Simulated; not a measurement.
# Molecular dynamics, with input and output: Si3NH7 (part 1 of 2)

- system: Si3NH7
- method: RKS PBE-d3bjatm/def2-SVP

The geometry comes from this level: PBE0-D4/def2-TZVP.

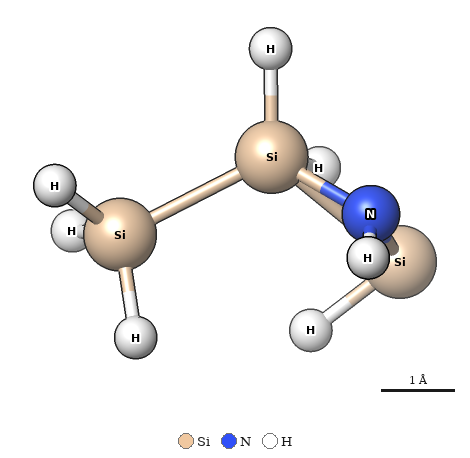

The input geometry (ball-and-stick view, seen at a tilt). Bond lengths as drawn: H–N 1.01 Å, H–Si 1.48 to 1.63 Å, N–Si 1.70 to 1.83 Å and Si–Si 2.33 to 2.49 Å.

### Key numbers

```tsv
quantity	value
outcome	finished
mean temperature over the second half	555 K
trajectory	50 steps, 25 fs
ensemble	nvt_nose_hoover
temperature in the input	1500 K
time step	0.5 fs
potential energy (last step)	−25212.1819 eV
mean-field energy (last step)	−25211.8756 eV
dispersion energy (last step)	−0.3063 eV
SCF solution under orbital rotations (last step)	stable
largest force (length of the vector) (last step)	2.498 eV/Å
dipole moment (last step)	1.85 D
hardware	4 threads of Arm Neoverse V2, 23 GiB of memory available, shared host
wall time	42 s (CPU time 2.6 min)
peak memory	0.14 GiB
```

### Remarks

So short a trajectory is not equilibrated. The temperature stays far from the 1500 K of the thermostat over the second half: the run isn't equilibrated.

### Input file
```yaml
crystal:
  periodic: [false, false, false]
  atoms:
    - {symbol: Si, position_ang: [-1.265556, 1.162476, -0.103688]}
    - {symbol: Si, position_ang: [0.835062, 0.194700, -0.423058]}
    - {symbol: N, position_ang: [1.557134, -0.681350, 0.843730]}
    - {symbol: Si, position_ang: [0.843186, -2.219030, 0.167808]}
    - {symbol: H, position_ang: [-1.820991, 0.646501, 1.173026]}
    - {symbol: H, position_ang: [-2.178556, 0.835107, -1.229657]}
    - {symbol: H, position_ang: [-1.134918, 2.643951, -0.023519]}
    - {symbol: H, position_ang: [1.758963, 0.907392, -1.342987]}
    - {symbol: H, position_ang: [1.462289, -0.436337, 1.816423]}
    - {symbol: H, position_ang: [-0.661482, -1.917768, 0.401791]}
    - {symbol: H, position_ang: [0.670267, -1.192543, -1.259170]}
basis:
  gaussian: {orbitals: def2-SVP}
hamiltonian: {xc: {name: PBE}, dispersion: d3bjatm}
md: {timestep: 0.5 fs, n_steps: 50, ensemble: nvt_nose_hoover, temperature: 1500, initial_velocities: maxwell_boltzmann, seed: 835}
```

Run as:
```bash
dft run in.yaml --threads 4 --pin off --events-out ev --progress --plain --max-ram 10444MiB
```

### The program's output
```
Functional definition: PBE
  name "PBE"
  cite "Perdew, Burke & Ernzerhof, Phys. Rev. Lett. 77, 3865 (1996) doi:10.1103/PhysRevLett.77.3865"
  parent pbe
  parameter kappa = 0.804
  parameter beta = 0.06672455060314922
  exchange = pbe_x(kappa = kappa, mu = beta*pi^2/3)
  correlation = pbe_c(beta = beta)
1166 factors; their error is unknown
mean field evaluation 1: about -25204.1256 eV, gradient 6.3e1 eV
mean field evaluation 2: about -25134.5229 eV, gradient 1.4e2 eV
mean field evaluation 4: about -25212.3923 eV, gradient 1.0e1 eV
mean field evaluation 8: about -25212.8432 eV, gradient 2.4e-1 eV
mean field evaluation 16: about -25212.7392 eV, gradient 1.2e-3 eV
mean field -25212.73916343 eV, -926.5510744478 hartree, gradient 1.9e-5 eV, S^2 0.000000; 0 other end points of the search recorded, 0 dependent functions left out
the calculation of the forces begins
reference -25212.73920354 eV, -926.5510759218 hartree; 28, 28 occupied and 75, 75 virtual orbitals, 1166 factors
md step     0: t =     0.00 fs  T =  1500.0 K  F+E_penalty+E_count = -25213.03634226 eV  E_kin = 1.745010 eV  conserved = -25211.29133227 eV  (29 SCF iters)
these checks for a lower state are left out or cut short: starts, cluster_reference, orbital_swaps, neighbouring_geometries, increment
1166 factors; their error is unknown
mean field -25212.73024349 eV, -926.5507466458 hartree, gradient 2.6e-5 eV, S^2 0.000000; 0 other end points of the search recorded, 0 dependent functions left out
the calculation of the forces begins
reference -25212.73028353 eV, -926.5507481172 hartree; 28, 28 occupied and 75, 75 virtual orbitals, 1166 factors
md step     1: t =     0.50 fs  T =  1495.0 K  F+E_penalty+E_count = -25213.03052078 eV  E_kin = 1.739223 eV  conserved = -25211.29129812 eV  (29 SCF iters, 3 dispersion substeps)
[... from here on the SCF iterations and repeated set-up lines of each step are left out, up to the last step ...]
md step     2: t =     1.00 fs  T =  1469.9 K  F+E_penalty+E_count = -25213.00107490 eV  E_kin = 1.710017 eV  conserved = -25211.29105838 eV  (29 SCF iters, 3 dispersion substeps)
md step     3: t =     1.50 fs  T =  1427.5 K  F+E_penalty+E_count = -25212.95131564 eV  E_kin = 1.660643 eV  conserved = -25211.29067508 eV  (30 SCF iters, 3 dispersion substeps)
md step     4: t =     2.00 fs  T =  1372.7 K  F+E_penalty+E_count = -25212.88713894 eV  E_kin = 1.596893 eV  conserved = -25211.29025466 eV  (30 SCF iters, 3 dispersion substeps)
md step     5: t =     2.50 fs  T =  1311.2 K  F+E_penalty+E_count = -25212.81525463 eV  E_kin = 1.525374 eV  conserved = -25211.28990218 eV  (30 SCF iters, 3 dispersion substeps)
md step     6: t =     3.00 fs  T =  1247.9 K  F+E_penalty+E_count = -25212.74141510 eV  E_kin = 1.451770 eV  conserved = -25211.28968778 eV  (30 SCF iters, 3 dispersion substeps)
md step     7: t =     3.50 fs  T =  1186.0 K  F+E_penalty+E_count = -25212.66923526 eV  E_kin = 1.379678 eV  conserved = -25211.28963216 eV  (30 SCF iters, 3 dispersion substeps)
md step     8: t =     4.00 fs  T =  1126.2 K  F+E_penalty+E_count = -25212.59979531 eV  E_kin = 1.310202 eV  conserved = -25211.28971249 eV  (30 SCF iters, 3 dispersion substeps)
md step     9: t =     4.50 fs  T =  1067.9 K  F+E_penalty+E_count = -25212.53198467 eV  E_kin = 1.242293 eV  conserved = -25211.28986995 eV  (30 SCF iters, 3 dispersion substeps)
md step    10: t =     5.00 fs  T =  1008.9 K  F+E_penalty+E_count = -25212.46343364 eV  E_kin = 1.173657 eV  conserved = -25211.29002679 eV  (30 SCF iters, 3 dispersion substeps)
md step    11: t =     5.50 fs  T =   947.3 K  F+E_penalty+E_count = -25212.39176340 eV  E_kin = 1.101996 eV  conserved = -25211.29010487 eV  (30 SCF iters, 3 dispersion substeps)
md step    12: t =     6.00 fs  T =   882.1 K  F+E_penalty+E_count = -25212.31584102 eV  E_kin = 1.026235 eV  conserved = -25211.29004404 eV  (30 SCF iters, 3 dispersion substeps)
md step    13: t =     6.50 fs  T =   814.4 K  F+E_penalty+E_count = -25212.23670034 eV  E_kin = 0.947422 eV  conserved = -25211.28983012 eV  (30 SCF iters, 3 dispersion substeps)
md step    14: t =     7.00 fs  T =   746.9 K  F+E_penalty+E_count = -25212.15774187 eV  E_kin = 0.868909 eV  conserved = -25211.28951068 eV  (30 SCF iters, 3 dispersion substeps)
md step    15: t =     7.50 fs  T =   683.9 K  F+E_penalty+E_count = -25212.08396168 eV  E_kin = 0.795586 eV  conserved = -25211.28918944 eV  (30 SCF iters, 3 dispersion substeps)
md step    16: t =     8.00 fs  T =   629.5 K  F+E_penalty+E_count = -25212.02034835 eV  E_kin = 0.732326 eV  conserved = -25211.28898124 eV  (30 SCF iters, 3 dispersion substeps)
md step    17: t =     8.50 fs  T =   586.5 K  F+E_penalty+E_count = -25211.97015556 eV  E_kin = 0.682324 eV  conserved = -25211.28894601 eV  (30 SCF iters, 3 dispersion substeps)
md step    18: t =     9.00 fs  T =   555.5 K  F+E_penalty+E_count = -25211.93399359 eV  E_kin = 0.646216 eV  conserved = -25211.28905878 eV  (29 SCF iters, 3 dispersion substeps)
md step    19: t =     9.50 fs  T =   535.0 K  F+E_penalty+E_count = -25211.91018768 eV  E_kin = 0.622410 eV  conserved = -25211.28923762 eV  (30 SCF iters, 3 dispersion substeps)
md step    20: t =    10.00 fs  T =   522.8 K  F+E_penalty+E_count = -25211.89599634 eV  E_kin = 0.608245 eV  conserved = -25211.28940430 eV  (29 SCF iters, 3 dispersion substeps)
md step    21: t =    10.50 fs  T =   516.7 K  F+E_penalty+E_count = -25211.88880472 eV  E_kin = 0.601142 eV  conserved = -25211.28952528 eV  (29 SCF iters, 3 dispersion substeps)
md step    22: t =    11.00 fs  T =   515.0 K  F+E_penalty+E_count = -25211.88666279 eV  E_kin = 0.599139 eV  conserved = -25211.28961497 eV  (29 SCF iters, 3 dispersion substeps)
md step    23: t =    11.50 fs  T =   516.4 K  F+E_penalty+E_count = -25211.88811379 eV  E_kin = 0.600743 eV  conserved = -25211.28970981 eV  (29 SCF iters, 3 dispersion substeps)
md step    24: t =    12.00 fs  T =   519.6 K  F+E_penalty+E_count = -25211.89166431 eV  E_kin = 0.604429 eV  conserved = -25211.28984301 eV  (30 SCF iters, 3 dispersion substeps)
md step    25: t =    12.50 fs  T =   522.8 K  F+E_penalty+E_count = -25211.89528706 eV  E_kin = 0.608157 eV  conserved = -25211.29002811 eV  (30 SCF iters, 3 dispersion substeps)
md step    26: t =    13.00 fs  T =   523.6 K  F+E_penalty+E_count = -25211.89621145 eV  E_kin = 0.609167 eV  conserved = -25211.29025351 eV  (30 SCF iters, 3 dispersion substeps)
md step    27: t =    13.50 fs  T =   519.3 K  F+E_penalty+E_count = -25211.89109885 eV  E_kin = 0.604154 eV  conserved = -25211.29048415 eV  (30 SCF iters, 3 dispersion substeps)
md step    28: t =    14.00 fs  T =   507.0 K  F+E_penalty+E_count = -25211.87659594 eV  E_kin = 0.589816 eV  conserved = -25211.29066478 eV  (29 SCF iters, 3 dispersion substeps)
md step    29: t =    14.50 fs  T =   484.6 K  F+E_penalty+E_count = -25211.85020518 eV  E_kin = 0.563717 eV  conserved = -25211.29072534 eV  (30 SCF iters, 3 dispersion substeps)
md step    30: t =    15.00 fs  T =   451.6 K  F+E_penalty+E_count = -25211.81135510 eV  E_kin = 0.525343 eV  conserved = -25211.29060093 eV  (30 SCF iters, 3 dispersion substeps)
md step    31: t =    15.50 fs  T =   410.1 K  F+E_penalty+E_count = -25211.76240595 eV  E_kin = 0.477085 eV  conserved = -25211.29025128 eV  (30 SCF iters, 3 dispersion substeps)
md step    32: t =    16.00 fs  T =   365.1 K  F+E_penalty+E_count = -25211.70920732 eV  E_kin = 0.424766 eV  conserved = -25211.28969491 eV  (30 SCF iters, 3 dispersion substeps)
md step    33: t =    16.50 fs  T =   324.3 K  F+E_penalty+E_count = -25211.66071609 eV  E_kin = 0.377237 eV  conserved = -25211.28903611 eV  (30 SCF iters, 3 dispersion substeps)
md step    34: t =    17.00 fs  T =   296.3 K  F+E_penalty+E_count = -25211.62734293 eV  E_kin = 0.344737 eV  conserved = -25211.28844981 eV  (30 SCF iters, 3 dispersion substeps)
md step    35: t =    17.50 fs  T =   289.1 K  F+E_penalty+E_count = -25211.61825692 eV  E_kin = 0.336265 eV  conserved = -25211.28812047 eV  (31 SCF iters, 3 dispersion substeps)
md step    36: t =    18.00 fs  T =   306.8 K  F+E_penalty+E_count = -25211.63858133 eV  E_kin = 0.356857 eV  conserved = -25211.28815788 eV  (30 SCF iters, 3 dispersion substeps)
md step    37: t =    18.50 fs  T =   349.0 K  F+E_penalty+E_count = -25211.68773893 eV  E_kin = 0.405978 eV  conserved = -25211.28854485 eV  (31 SCF iters, 3 dispersion substeps)
md step    38: t =    19.00 fs  T =   410.7 K  F+E_penalty+E_count = -25211.75971736 eV  E_kin = 0.477773 eV  conserved = -25211.28915181 eV  (30 SCF iters, 3 dispersion substeps)
md step    39: t =    19.50 fs  T =   483.9 K  F+E_penalty+E_count = -25211.84501745 eV  E_kin = 0.562935 eV  conserved = -25211.28980742 eV  (30 SCF iters, 3 dispersion substeps)
md step    40: t =    20.00 fs  T =   559.8 K  F+E_penalty+E_count = -25211.93327221 eV  E_kin = 0.651257 eV  conserved = -25211.29036594 eV  (31 SCF iters, 3 dispersion substeps)
md step    41: t =    20.50 fs  T =   630.8 K  F+E_penalty+E_count = -25212.01550530 eV  E_kin = 0.733845 eV  conserved = -25211.29074587 eV  (30 SCF iters, 3 dispersion substeps)
md step    42: t =    21.00 fs  T =   691.5 K  F+E_penalty+E_count = -25212.08545102 eV  E_kin = 0.804451 eV  conserved = -25211.29092621 eV  (30 SCF iters, 3 dispersion substeps)
md step    43: t =    21.50 fs  T =   739.1 K  F+E_penalty+E_count = -25212.13990254 eV  E_kin = 0.859825 eV  conserved = -25211.29093559 eV  (30 SCF iters, 3 dispersion substeps)
md step    44: t =    22.00 fs  T =   773.1 K  F+E_penalty+E_count = -25212.17831231 eV  E_kin = 0.899350 eV  conserved = -25211.29082863 eV  (31 SCF iters, 3 dispersion substeps)
md step    45: t =    22.50 fs  T =   794.5 K  F+E_penalty+E_count = -25212.20198536 eV  E_kin = 0.924258 eV  conserved = -25211.29066258 eV  (30 SCF iters, 3 dispersion substeps)
md step    46: t =    23.00 fs  T =   805.2 K  F+E_penalty+E_count = -25212.21318873 eV  E_kin = 0.936751 eV  conserved = -25211.29048645 eV  (30 SCF iters, 3 dispersion substeps)
md step    47: t =    23.50 fs  T =   807.4 K  F+E_penalty+E_count = -25212.21441915 eV  E_kin = 0.939288 eV  conserved = -25211.29032579 eV  (30 SCF iters, 3 dispersion substeps)
md step    48: t =    24.00 fs  T =   803.0 K  F+E_penalty+E_count = -25212.20803030 eV  E_kin = 0.934215 eV  conserved = -25211.29017633 eV  (30 SCF iters, 3 dispersion substeps)
md step    49: t =    24.50 fs  T =   794.1 K  F+E_penalty+E_count = -25212.19630323 eV  E_kin = 0.923835 eV  conserved = -25211.29000933 eV  (30 SCF iters, 3 dispersion substeps)
these checks for a lower state are left out or cut short: starts, cluster_reference, orbital_swaps, neighbouring_geometries, increment
1166 factors; their error is unknown
mean field -25211.87554356 eV, -926.5193370027 hartree, gradient 1.0e-5 eV, S^2 0.000000; 0 other end points of the search recorded, 0 dependent functions left out
the calculation of the forces begins
reference -25211.87558445 eV, -926.5193385053 hartree; 28, 28 occupied and 75, 75 virtual orbitals, 1166 factors
1166 factors; their error is unknown
mean field evaluation 416: about -25203.1324 eV, gradient 6.4e1 eV
mean field -25211.87554356 eV, -926.5193370027 hartree, gradient 1.1e-5 eV, S^2 0.000000; 1 other end points of the search recorded, 0 dependent functions left out
the calculation of the forces begins
reference -25211.87558445 eV, -926.5193385053 hartree; 28, 28 occupied and 75, 75 virtual orbitals, 1166 factors
md step    50: t =    25.00 fs  T =   782.9 K  F+E_penalty+E_count = -25212.18187626 eV  E_kin = 0.910816 eV  conserved = -25211.28978900 eV  (30 SCF iters, 3 dispersion substeps)
```
